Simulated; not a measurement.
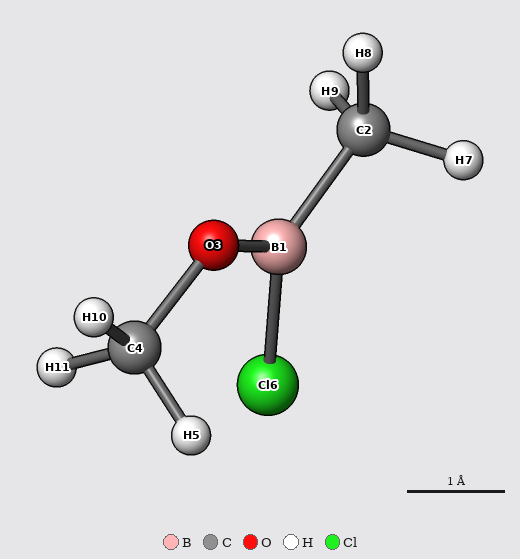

*The structure (ball-and-stick view, seen at a tilt; atoms are numbered from 1 in the order of the input).*

Run report: C2H6BClO, single-point calculation

- system: C2H6BClO
- method: RKS PBE-D4/STO-3G

The geometry is the reactant side of a reaction. The reaction was set up to form C2–H5 and B1–C4 and to break B1–C2 and C4–H5 (atoms counted from 1 in the order of the input); sticks are drawn by distance alone. The geometry comes from this level: PBE0-D4/def2-TZVP.

**Input file**
```yaml
crystal:
  periodic: [false, false, false]
  atoms:
    - {symbol: B, position_ang: [0.446326, -0.021885, -0.290879]}
    - {symbol: C, position_ang: [0.886948, 0.895112, -1.471097]}
    - {symbol: O, position_ang: [-0.720755, 0.178280, 0.339009]}
    - {symbol: C, position_ang: [-1.192198, -0.610560, 1.416649]}
    - {symbol: H, position_ang: [-0.511876, -0.551041, 2.268533]}
    - {symbol: Cl, position_ang: [1.510819, -1.359115, 0.227803]}
    - {symbol: H, position_ang: [1.852376, 1.361990, -1.255473]}
    - {symbol: H, position_ang: [0.154485, 1.677135, -1.675343]}
    - {symbol: H, position_ang: [1.033520, 0.303560, -2.379691]}
    - {symbol: H, position_ang: [-2.167228, -0.217133, 1.701088]}
    - {symbol: H, position_ang: [-1.292416, -1.656341, 1.119600]}
basis:
  gaussian: {orbitals: STO-3G}
hamiltonian: {xc: pbe, dispersion: d4}
```

Run on 4 threads of Arm Neoverse V1, 23 GiB of memory available, shared host.

Launched with:
```bash
dft run in.yaml --threads 4 --pin off --events-out ev --progress --plain --max-ram 9574MiB
```

**Log**
```
Functional definition: PBE
  name "PBE"
  cite "Perdew, Burke & Ernzerhof, Phys. Rev. Lett. 77, 3865 (1996) doi:10.1103/PhysRevLett.77.3865"
  parent pbe
  parameter kappa = 0.804
  parameter beta = 0.06672455060314922
  exchange = pbe_x(kappa = kappa, mu = beta*pi^2/3)
  correlation = pbe_c(beta = beta)
463 factors; integrals over basis functions are off by at most 8.3e-5 eV
mean field evaluation 1: about -17209.4714 eV, gradient 1.5e1 eV
mean field evaluation 2: about -17209.0265 eV, gradient 2.0e1 eV
mean field evaluation 4: about -17210.3339 eV, gradient 1.4e0 eV
mean field evaluation 8: about -17210.2251 eV, gradient 1.1e-2 eV
mean field -17210.22512645 eV, -632.4641078875 hartree, gradient 7.1e-5 eV, S^2 0.000000; 0 other end points of the search recorded, 0 dependent functions left out
reference -17210.22515093 eV, -632.4641087870 hartree; 24, 24 occupied and 11, 11 virtual orbitals, 463 factors
Total energy: -17210.43492317 eV, -632.4718177745 hartree
```

**Summary**

| quantity | value |
| --- | --- |
| outcome | converged |
| total energy | −17210.4349 eV |
| mean-field energy | −17210.2252 eV |
| dispersion energy | −0.2098 eV |
| SCF solution under orbital rotations | stable |
| peak memory | 0.52 GiB |
